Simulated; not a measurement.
# CsGdZnSe3 (Cmcm): the equilibrium volume

At what volume is CsGdZnSe3 (Cmcm) free of pressure?

Method: DFT PBE, scalar-relativistic, plane waves, PAW.

## 1. The starting structure

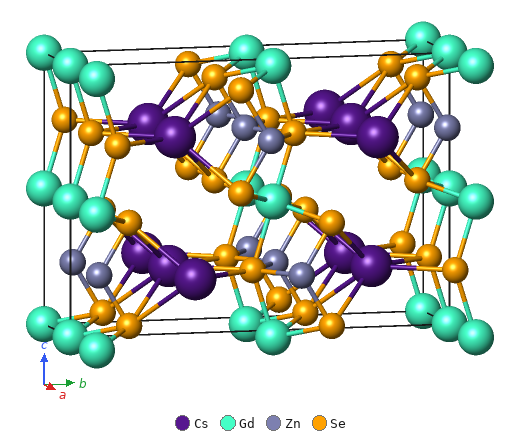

Start, viewed slightly off an axis; caesium purple, gadolinium teal, zinc blue, selenium orange. 2×1×1 cells are drawn. Atoms on the faces are drawn again on the opposite ones. The cell drawn here is the conventional one.

Structure file:

```xyz
12
Lattice="2.0911 -7.9087 0.0000 2.0911 7.9087 0.0000 0.0000 0.0000 11.0455" Properties=species:S:1:pos:R:3 pbc="T T T"
Cs    2.0911    3.8060    8.2841
Cs    2.0911   -3.8060    2.7614
Gd    0.0000    0.0000    5.5227
Gd    0.0000    0.0000    0.0000
Zn    2.0911   -0.6406    8.2841
Zn    2.0911    0.6406    2.7614
Se    2.0911   -1.8946    6.1875
Se    2.0911    1.8946    0.6647
Se    2.0911    1.8946    4.8580
Se    2.0911   -1.8946   10.3808
Se    2.0911   -7.0470    8.2841
Se    2.0911    7.0470    2.7614
```

The moments start at Gd 7.00 μB.

## 2. The first run (PBE, 4×4×2 mesh)

The input, input.yaml:

```yaml
crystal:
  lattice:
    - [2.09112435, -7.90868809, 0.0]
    - [2.09112435, 7.90868809, 0.0]
    - [0.0, 0.0, 11.04547495]
  atoms:
    - { symbol: Cs, position: [0.25938, 0.74062, 0.75] }
    - { symbol: Cs, position: [0.74062, 0.25938, 0.25] }
    - { symbol: Gd, position: [0.0, 0.0, 0.5], spin: 7.0 }
    - { symbol: Gd, position: [0.0, 0.0, 0.0], spin: 7.0 }
    - { symbol: Zn, position: [0.5405, 0.4595, 0.75] }
    - { symbol: Zn, position: [0.4595, 0.5405, 0.25] }
    - { symbol: Se, position: [0.61978, 0.38022, 0.56018] }
    - { symbol: Se, position: [0.38022, 0.61978, 0.06018] }
    - { symbol: Se, position: [0.38022, 0.61978, 0.43982] }
    - { symbol: Se, position: [0.61978, 0.38022, 0.93982] }
    - { symbol: Se, position: [0.94552, 0.05448, 0.75] }
    - { symbol: Se, position: [0.05448, 0.94552, 0.25] }
basis:
  ecutwfc: 420
kpoints:
  mp_grid: { grid: [4, 4, 2] }
hamiltonian:
  xc: pbe
scf:
  occupations: { method: gaussian, width: 0.1 }
  lower_state_search: "off"
output:
  forces: true
  stress: true
  eigenvalues: true
  populations: true
  hubbard: { sites: [{ species: Gd, l: f }] }
magnetization:
  spin_polarized: true
```

Run with:

```
dft run input.yaml --threads 8 --pin off --max-ram 14336MiB --backend cpu --events-out ev --progress --plain --runs-dir out
```

The log of the run:

```text
Warning: RAYON_NUM_THREADS=8 ignored (pool sized by the plan → 8); use --threads N
Gd: projections on atomic orbitals take those of the free atom [Kr 4d10] 4f7 5s2 5p6 5d1 6s2, of charge +0.00 (hamiltonian.pseudopotentials.projection_atoms); the dataset's partial waves leave at most 2.5e-4 of an orbital's norm unspanned inside its sphere
Engine: dft, aarch64-unknown-linux-gnu
Pseudopotentials: kind: paw
Pseudopotential: Cs, paw, valence charge 9, recommended cutoff 420 eV (normal), Cs.paw
Pseudopotential: Gd, paw, valence charge 18, recommended cutoff 420 eV (normal), Gd.paw
Pseudopotential: Zn, paw, valence charge 12, recommended cutoff 420 eV (normal), Zn.paw
Pseudopotential: Se, paw, valence charge 16, recommended cutoff 420 eV (normal), Se.paw
Functional definition: PBE
  parameter kappa = 0.804
  parameter beta = 0.06672455060314922
  exchange = pbe_x(kappa = kappa, mu = beta*pi^2/3)
  correlation = pbe_c(beta = beta)
Crystal: 12 atoms, lattice volume = 365.341 Å³
Basis set: ecut = 420 eV, 7085 PW (Γ), exchange–correlation on 120×120×150 points (8 copies of the dense FFT grid, shifted against one another)
Bands: 113, of which v1, the nominal top of the filled ones, is band 87 counted from 1 (86 counted from 0)
Symmetry: 8 space group operations
Space group: Cmcm (ITA 63), of the structure as read, at distance tolerance 7.1e-5 Å
Magnetic group: BNS 63.457 (UNI 555), of the structure as read, at distance tolerance 7.1e-5 Å
k-points: 14 of 32
Non-local potential: Cs, projectors of the file, l = 0: 3, l = 1: 2, l = 2: 2, l = 3: 2
Non-local potential: Gd, projectors of the file, l = 0: 3, l = 1: 2, l = 2: 2, l = 3: 3
Non-local potential: Zn, projectors of the file, l = 0: 2, l = 1: 2, l = 2: 3, l = 3: 1
Non-local potential: Se, projectors of the file, l = 0: 2, l = 1: 2, l = 2: 3, l = 3: 1
PAW form: soft (Blöchl's): semilocal exchange-correlation on the pseudo side does not see the compensation charge
PAW one-centre angular grid: Cs, 194 points (default); XC on 64 Gauss nodes
PAW one-centre angular grid: Gd, 590 points (default); XC on 64 Gauss nodes
PAW one-centre angular grid: Zn, 590 points (default); XC on 64 Gauss nodes
PAW one-centre angular grid: Se, 590 points (default); XC on 64 Gauss nodes
Initial density: superposition of atomic densities (chi_scale 0.1, normalization cell, long waves kept (reshape's long-wave potential 0.03 eV rms))
Starting moments: Σ|m| = 14 μB on 2 of 12 sites
Initial wavefunctions: pseudopotential atomic-orbital guess
Functional: x = pbe(κ = 0.804, μ = 0.2195149727645171), c = pbe(β = 0.06672455060314922)
SCF iter   1: F=—  HF=-69516.330026 eV  |F-HF|=—  |Δ(HF+E_count)|=         —  Δρ=3.54e-1 (↑1.23e-1 ↓3.54e-1)  dr2=1.11e3  dr2_m=5.23e1  M=1.151 μB ∫|m|=1.519 μB  β_m=0.02  ethr=3.10e-3  ⟨swp⟩=7.1  Hψ=11621  notcnv=0  defer=4
Mixer restart at iter 1: flushing history
preconditioner: auto → Kerker (q_TF=auto, 2.411 Å⁻¹)  [metal: Δε(μ)=0.041 eV  Ē_g=8.546 eV  σ=0.100 eV  W_gap=0.23  n_scr=90 (ndim 8)  ℏωp=18.8 eV  f_vac=0.063  D(μ)=10.56/eV (n_scr^D=72)]
spin=Collinear: Kerker preconditioning applied to the charge; magnetization (m = ρ↑ − ρ↓) channel mixes plain (no charge-response kernel on spin).
SCF iter   2: F=—  HF=-69489.403987 eV  |F-HF|=—  |Δ(HF+E_count)|=    2.69e1  Δρ=3.20e-1 (↑1.15e-1 ↓3.20e-1)  dr2=9.38e2  dr2_m=4.24e1  M=1.526 μB ∫|m|=1.876 μB  β_m=0.03  ethr=3.10e-3  ⟨swp⟩=2.9  Hψ=5536  notcnv=0  defer=470
Mixer restart at iter 2: flushing history
SCF iter   3: F=—  HF=-69474.904239 eV  |F-HF|=—  |Δ(HF+E_count)|=    1.45e1  Δρ=1.03e-1 (↑1.03e-1 ↓7.49e-2)  dr2=3.37e1  dr2_m=2.39e1  M=12.646 μB ∫|m|=12.811 μB  β_m=1.00  ethr=3.10e-3  ⟨swp⟩=3.3  Hψ=5581  notcnv=0  defer=482
SCF iter   4: F=—  HF=-69477.607609 eV  |F-HF|=—  |Δ(HF+E_count)|=    2.70e0  Δρ=2.80e-1 (↑5.66e-2 ↓2.80e-1)  dr2=5.64e2  dr2_m=4.45e1  M=3.655 μB ∫|m|=3.977 μB  β_m=0.03  ethr=3.10e-3  ⟨swp⟩=3.1  Hψ=6290  notcnv=0  defer=412
Mixer restart at iter 4: flushing history
SCF iter   5: F=—  HF=-69471.132547 eV  |F-HF|=—  |Δ(HF+E_count)|=    6.48e0  Δρ=5.72e-2 (↑4.60e-2 ↓5.72e-2)  dr2=5.11e0  dr2_m=8.21e0  M=13.993 μB ∫|m|=14.003 μB  β_m=0.15  ethr=3.10e-3  ⟨swp⟩=3.3  Hψ=5253  notcnv=0  defer=453
Mixer restart at iter 5: flushing history
SCF iter   6: F=—  HF=-69470.693078 eV  |F-HF|=—  |Δ(HF+E_count)|=   4.39e-1  Δρ=4.94e-2 (↑3.99e-2 ↓4.94e-2)  dr2=4.86e0  dr2_m=6.01e0  M=13.990 μB ∫|m|=14.001 μB  β_m=0.24  ethr=2.94e-3  ⟨swp⟩=2.1  Hψ=3867  notcnv=0  defer=404
[... 7 lines left out ...]
spin-set hold released at iteration 9 (site moments contracting): the magnetisation degrees of freedom join the quasi-Newton model from the next iteration; the mixer history was flushed
[... 4 lines left out ...]
SCF iter  14: F=—  HF=-69475.650882 eV  |F-HF|=—  |Δ(HF+E_count)|=   1.17e-2  Δρ=6.61e-4 (↑4.61e-4 ↓6.61e-4)  dr2=1.91e-2  dr2_m=1.59e-4  M=14.000 μB ∫|m|=14.055 μB  β_m=0.89  ethr=3.85e-5  ⟨swp⟩=2.0  Hψ=4285  notcnv=0  defer=435
SCF iter  15: F=—  HF=-69475.647560 eV  |F-HF|=—  |Δ(HF+E_count)|=   3.32e-3  Δρ=2.78e-4 (↑2.42e-4 ↓2.78e-4)  dr2=2.39e-3  dr2_m=5.81e-6  M=14.000 μB ∫|m|=14.054 μB  β_m=0.77  ethr=1.10e-5  ⟨swp⟩=2.6  Hψ=5483  notcnv=0  defer=437
SCF iter  16: F=—  HF=-69475.646644 eV  |F-HF|=—  |Δ(HF+E_count)|=   9.16e-4  Δρ=1.97e-4 (↑1.23e-4 ↓1.97e-4)  dr2=7.11e-4  dr2_m=1.25e-5  M=14.000 μB ∫|m|=14.058 μB  β_m=0.89  ethr=1.38e-6  ⟨swp⟩=2.0  Hψ=5311  notcnv=0  defer=437
SCF iter  17: F=—  HF=-69475.646835 eV  |F-HF|=—  |Δ(HF+E_count)|=   1.90e-4  Δρ=1.49e-4 (↑1.41e-4 ↓1.49e-4)  dr2=4.11e-4  dr2_m=5.72e-7  M=14.000 μB ∫|m|=14.059 μB  β_m=0.79  ethr=4.09e-7  ⟨swp⟩=2.0  Hψ=4316  notcnv=0  defer=437
SCF iter  18: F=—  HF=-69475.646785 eV  |F-HF|=—  |Δ(HF+E_count)|=   4.99e-5  Δρ=7.45e-5 (↑7.04e-5 ↓7.45e-5)  dr2=1.39e-4  dr2_m=6.76e-7  M=14.000 μB ∫|m|=14.059 μB  β_m=0.72  ethr=2.36e-7  ⟨swp⟩=2.0  Hψ=4044  notcnv=0  defer=440
SCF iter  19: F=—  HF=-69475.646774 eV  |F-HF|=—  |Δ(HF+E_count)|=   1.13e-5  Δρ=3.60e-5 (↑2.58e-5 ↓3.60e-5)  dr2=4.31e-5  dr2_m=7.54e-7  M=14.000 μB ∫|m|=14.059 μB  β_m=0.86  ethr=7.97e-8  ⟨swp⟩=2.0  Hψ=3767  notcnv=0  defer=440
SCF iter  20: F=—  HF=-69475.646704 eV  |F-HF|=—  |Δ(HF+E_count)|=   6.98e-5  Δρ=1.06e-5 (↑8.95e-6 ↓1.06e-5)  dr2=4.99e-6  dr2_m=1.33e-8  M=14.000 μB ∫|m|=14.058 μB  β_m=0.93  ethr=2.48e-8  ⟨swp⟩=2.0  Hψ=4320  notcnv=0  defer=440
SCF iter  21: F=—  HF=-69475.646706 eV  |F-HF|=—  |Δ(HF+E_count)|=   2.44e-6  Δρ=5.32e-6 (↑5.32e-6 ↓5.00e-6)  dr2=1.31e-6  dr2_m=1.60e-9  M=14.000 μB ∫|m|=14.058 μB  β_m=0.93  ethr=2.87e-9  ⟨swp⟩=2.0  Hψ=5159  notcnv=0  defer=440
SCF iter  22: F=—  HF=-69475.646707 eV  |F-HF|=—  |Δ(HF+E_count)|=   5.38e-7  Δρ=2.07e-6 (↑2.07e-6 ↓1.97e-6)  dr2=2.42e-7  dr2_m=3.41e-10  M=14.000 μB ∫|m|=14.058 μB  β_m=0.90  ethr=7.54e-10  ⟨swp⟩=2.0  Hψ=5160  notcnv=0  defer=440
SCF iter  23: F=-69475.646707 eV  HF=-69475.646707 eV  |F-HF|=2.78e-8  |Δ(HF+E_count)|=   3.77e-8  Δρ=1.35e-6 (↑1.33e-6 ↓1.35e-6)  dr2=9.75e-8  dr2_m=1.48e-11  M=14.000 μB ∫|m|=14.058 μB  ethr=5.75e-11  ⟨swp⟩=13.0  Hψ=16398  notcnv=0
SCF 1 converged in 23 iterations: F = -69475.646707 eV  dr2 = 9.75e-8
SCF converged after 23 iterations
Magnetization: 14.0000 μB (94.0000 up, 80.0000 down)
Absolute magnetization: 14.0589 μB (∫|ρ↑−ρ↓|, with the PAW one-centre terms)
Spin contamination: 0.0215 ħ² per cell (⟨S²⟩ above its minimum at these occupations)
Per-site moments (μB) at R_I (Å): [(-2.386383910412888e-5, 1.4896555520970003), (-2.3863839103826588e-5, 1.4896555520970003), (6.890643839923331, 1.1932404423068383), (6.890643839923332, 1.1932404423068383), (0.0008029159985723072, 1.007756141798442), (0.0008029159985723604, 1.0077561417984424), (0.00042543538000699375, 1.0077561417984424), (0.00042543538000658555, 1.0077561417984424), (0.0004254353800070744, 1.0077561417984424), (0.00042543538000716424, 1.007756141798442), (0.00025287503641954013, 1.062122192054924), (0.00025287503641977, 1.062122192054924)]
Free energy (F): -69475.646707 eV
Harris-Foulkes:  -69475.646707 eV  (|F-HF|=2.78e-8)
Internal energy: -69475.646707 eV  (E = F + TS)
E sigma→0 (E₀):  -69475.646707 eV
Fermi energy:    7.526269 eV
--- Per-component energies (eV) ---
  E_band       = -2566.876973
  E_kinetic    = 2067.758363
  E_local      = -29525.605107  (includes V_loc(G=0)·N_el)
  E_nonlocal   = -1707.306313
  E_hartree    = 13892.264236
  E_xc         = -1719.924273
  E_vxc        = -1458.436907  (∫ρ·V_xc dr)
  E_paw        = -38155.840661  (= ΣΔE_a)
  E_vpaw       = 272.177227  (= ΣTr[D̂ρ^β])
  E_aug_tail   = -0.004262  (compensation charges beyond the density's cutoff)
  E_ewald      = -14326.988689
  E_smearing   = -0.000000  (= −TS)
  E_closure    = 0.000000  (closes the sum)
  Σ components = -69475.646707   (vs F -69475.646707, Δ=0.00e0)
--- Forces (eV/Å), atoms counted from 1 ---
  atom   1  Cs     0.00000000     0.02934337     0.00000000
  atom   2  Cs     0.00000000    -0.02934337     0.00000000
  atom   3  Gd     0.00000000     0.00000000    -0.00000000
  atom   4  Gd     0.00000000     0.00000000     0.00000000
  atom   5  Zn     0.00000000     0.00455452     0.00000000
  atom   6  Zn     0.00000000    -0.00455452     0.00000000
  atom   7  Se     0.00000000    -0.03020083    -0.00684013
  atom   8  Se     0.00000000     0.03020083    -0.00684013
  atom   9  Se     0.00000000     0.03020083     0.00684013
  atom  10  Se     0.00000000    -0.03020083     0.00684013
  atom  11  Se     0.00000000     0.05338174     0.00000000
  atom  12  Se     0.00000000    -0.05338174     0.00000000
  max |Σ_I F_I| component: 6.94e-18 eV/Å
--- Stress (GPa, compression-positive) ---
        1.140646       0.000000       0.000000
        0.000000       1.152109       0.000000
        0.000000       0.000000       0.942525
  P = ⅓ Tr σ = 1.0784 GPa (10.784 kbar)
--- Band table (eV; the first three rows and the last of 28) ---
  k-point 0 ↑: bands = ["-39.7627", "-39.7626", "-39.7573", "-39.7573", "-39.7328", "-39.7328", "-39.7014", "-39.7011", "-39.7004", "-39.7003", "-39.3014", "-39.3013", "-39.3011", "-39.3011", "-39.2753", "-39.2753", "-39.2752", "-39.2752", "-39.2722", "-39.2722", "-39.2722", "-39.2722", "-39.2110", "-39.2110", "-39.2109", "-39.2109", "-39.2067", "-39.2067", "-39.2066", "-39.2066", "-37.4550", "-37.4548", "-14.9881", "-14.9633", "-14.8979", "-14.8969", "-14.8176", "-14.8172", "-14.0998", "-14.0972", "-5.5864", "-5.2216", "-4.8812", "-4.8534", "-4.6581", "-4.4819", "-1.0205", "-0.9306", "-0.9264", "-0.9235", "-0.6587", "-0.6513", "0.4449", "0.4485", "0.4826", "0.5320", "0.5339", "0.5673", "0.5686", "0.5740", "0.5836", "0.5849", "2.8220", "2.8834", "3.0483", "3.0960", "3.1010", "3.1032", "3.1062", "3.1078", "3.1104", "3.1170", "3.1250", "3.1265", "3.1281", "3.1291", "3.1396", "3.4259", "3.5044", "4.2209", "4.2773", "4.6116", "4.9133", "5.2368", "5.2479", "5.3047", "5.4296", "5.6598", "5.8632", "6.3101", "6.6476", "6.6795", "6.7411", "6.8706", "8.8730", "9.2981", "9.3853", "9.8641", "10.0119", "10.3471", "10.3603", "10.7619", "10.9119", "10.9626", "11.2748", "11.5878", "11.6877", "11.7354", "12.0907", "12.1048", "12.2140", "12.5836", "12.7458"]
  k-point 1 ↑: bands = ["-39.7627", "-39.7627", "-39.7573", "-39.7573", "-39.7328", "-39.7328", "-39.7013", "-39.7013", "-39.7004", "-39.7004", "-39.3013", "-39.3013", "-39.3011", "-39.3011", "-39.2753", "-39.2753", "-39.2752", "-39.2752", "-39.2722", "-39.2722", "-39.2722", "-39.2722", "-39.2110", "-39.2110", "-39.2109", "-39.2109", "-39.2067", "-39.2067", "-39.2066", "-39.2066", "-37.4549", "-37.4549", "-14.9758", "-14.9758", "-14.8974", "-14.8974", "-14.8174", "-14.8174", "-14.0985", "-14.0985", "-5.4289", "-5.4289", "-4.8538", "-4.8538", "-4.5607", "-4.5607", "-0.9768", "-0.9768", "-0.9260", "-0.9260", "-0.6550", "-0.6550", "0.4467", "0.4467", "0.5272", "0.5272", "0.5359", "0.5359", "0.5767", "0.5767", "0.5800", "0.5800", "2.8807", "2.8807", "3.0837", "3.0837", "3.1051", "3.1051", "3.1058", "3.1058", "3.1216", "3.1216", "3.1230", "3.1230", "3.1318", "3.1318", "3.2059", "3.2059", "3.6954", "3.6954", "4.7233", "4.7233", "5.0578", "5.0578", "5.4942", "5.4942", "5.6006", "5.6006", "5.7058", "5.7058", "6.5840", "6.5840", "6.7568", "6.7568", "9.2061", "9.2061", "9.7515", "9.7515", "10.3636", "10.3636", "10.3756", "10.3756", "10.8504", "10.8504", "11.3991", "11.3991", "11.8816", "11.8816", "12.1063", "12.1063", "12.2903", "12.2903", "12.9653"]
  k-point 2 ↑: bands = ["-39.7626", "-39.7626", "-39.7573", "-39.7573", "-39.7328", "-39.7328", "-39.7014", "-39.7011", "-39.7004", "-39.7003", "-39.3012", "-39.3012", "-39.3011", "-39.3010", "-39.2753", "-39.2753", "-39.2752", "-39.2752", "-39.2722", "-39.2722", "-39.2722", "-39.2722", "-39.2114", "-39.2114", "-39.2109", "-39.2109", "-39.2066", "-39.2066", "-39.2065", "-39.2065", "-37.4531", "-37.4529", "-14.9820", "-14.9583", "-14.8825", "-14.8815", "-14.8815", "-14.8807", "-14.0681", "-14.0664", "-5.4175", "-5.1116", "-4.7376", "-4.7058", "-4.6764", "-4.5408", "-1.0433", "-1.0394", "-0.9767", "-0.9210", "-0.8955", "-0.8843", "0.4678", "0.4761", "0.4935", "0.5529", "0.5542", "0.5701", "0.5747", "0.5789", "0.5905", "0.6125", "2.5202", "2.6823", "3.0518", "3.0913", "3.0984", "3.1045", "3.1051", "3.1083", "3.1099", "3.1128", "3.1243", "3.1278", "3.1435", "3.1458", "3.1783", "3.2031", "3.7605", "4.2350", "4.4366", "4.4974", "4.7007", "4.8435", "5.2376", "5.3168", "5.3764", "5.4932", "5.6128", "5.6263", "5.7256", "5.9531", "6.3840", "6.4490", "9.7078", "9.8426", "9.8742", "10.1859", "10.3463", "10.3753", "10.6170", "10.8162", "11.2833", "11.3870", "11.7260", "11.7485", "11.8192", "12.0089", "12.2902", "12.4860", "12.6468", "12.7018", "12.9216"]
  k-point 13 ↓: bands = ["-39.7617", "-39.7617", "-39.7561", "-39.7561", "-39.7335", "-39.7335", "-39.7023", "-39.7023", "-39.7011", "-39.7011", "-39.3007", "-39.3007", "-39.3006", "-39.3006", "-39.2750", "-39.2750", "-39.2750", "-39.2750", "-39.2720", "-39.2720", "-39.2720", "-39.2720", "-39.2114", "-39.2114", "-39.2114", "-39.2114", "-39.2072", "-39.2072", "-39.2071", "-39.2071", "-34.4114", "-34.4114", "-14.0988", "-14.0988", "-12.8180", "-12.8180", "-12.7272", "-12.7272", "-12.6079", "-12.6079", "-5.4141", "-5.4141", "-4.7798", "-4.7798", "-4.5304", "-4.5304", "-0.9576", "-0.9576", "-0.9137", "-0.9137", "-0.6524", "-0.6524", "0.4434", "0.4434", "0.5239", "0.5239", "0.5397", "0.5397", "0.5782", "0.5782", "0.5817", "0.5817", "2.8920", "2.8920", "3.9699", "3.9699", "4.7573", "4.7573", "5.1751", "5.1751", "5.3703", "5.3703", "5.6913", "5.6913", "5.9105", "5.9105", "6.2009", "6.2009", "6.4603", "6.4603", "8.2325", "8.2325", "8.3012", "8.3012", "8.3065", "8.3065", "8.3416", "8.3416", "8.3716", "8.3716", "8.4900", "8.4900", "8.5705", "8.5705", "9.4794", "9.4794", "9.7374", "9.7374", "10.8391", "10.8391", "11.0522", "11.0522", "11.2330", "11.2330", "11.9346", "11.9346", "12.0534", "12.0534", "12.6787", "12.6787", "12.8379", "12.8379", "13.1903"]
--- Löwdin populations: 12 sites ---
  site symbol       q [e]    m [muB]
     0     Cs      8.2434    -0.0001
     1     Cs      8.2434    -0.0001
     2     Gd     17.5092     6.9703
     3     Gd     17.5092     6.9703
     4     Zn     10.7419    -0.0013
     5     Zn     10.7419    -0.0013
     6     Se     16.7136     0.0097
     7     Se     16.7136     0.0097
     8     Se     16.7136     0.0097
     9     Se     16.7136     0.0097
    10     Se     16.7375     0.0079
    11     Se     16.7375     0.0079
  spilling = 0.003917 (of n_electrons = 174.000000)
--- Occupation matrices: 2 shells (Löwdin-built; ε = 2.00e-2, provisional) ---
  Gd2 f_4F: site group C2h (2/m)
  Gd2 f_4F up     Tr n = 6.9971  λ = 0.999 0.999 0.999 1.000 1.000 1.000 1.000  [7× z3 0.14 (T1u 0.43) Bu(0.57)]
  Gd2 f_4F dn     Tr n = 0.1594  λ = 0.000 0.009 0.010 0.013 0.035 0.043 0.049  [4× z(x2-y2) 0.24 (T2u 0.75) Au(0.50) | 3× z3 0.24 (T1u 1.00) Bu(0.67)]
  Gd3 f_4F: site group C2h (2/m)
  Gd3 f_4F up     Tr n = 6.9971  λ = 0.999 0.999 0.999 1.000 1.000 1.000 1.000  [7× z3 0.14 (T1u 0.43) Bu(0.57)]
  Gd3 f_4F dn     Tr n = 0.1594  λ = 0.000 0.009 0.010 0.013 0.035 0.043 0.049  [4× z(x2-y2) 0.24 (T2u 0.75) Au(0.50) | 3× z3 0.24 (T1u 1.00) Bu(0.67)]
  Tr n, λ and their labels are of the run-group-symmetrised matrices; stabiliser: 8 of 16 elements of G0×{1,Θ} (closed), max defect 9.7e-16 at τ = 4.2e-3
```

It took 27 s on 8 threads of Arm Neoverse V1, shared host; peak memory 2.5 GiB.

Read off: volume 30.445 Å³/atom, pressure 1.08 GPa, mesh gap 1.31 eV, moments in the atoms' spheres Gd 6.89 μB.

(Continued in part 2 of 2.)
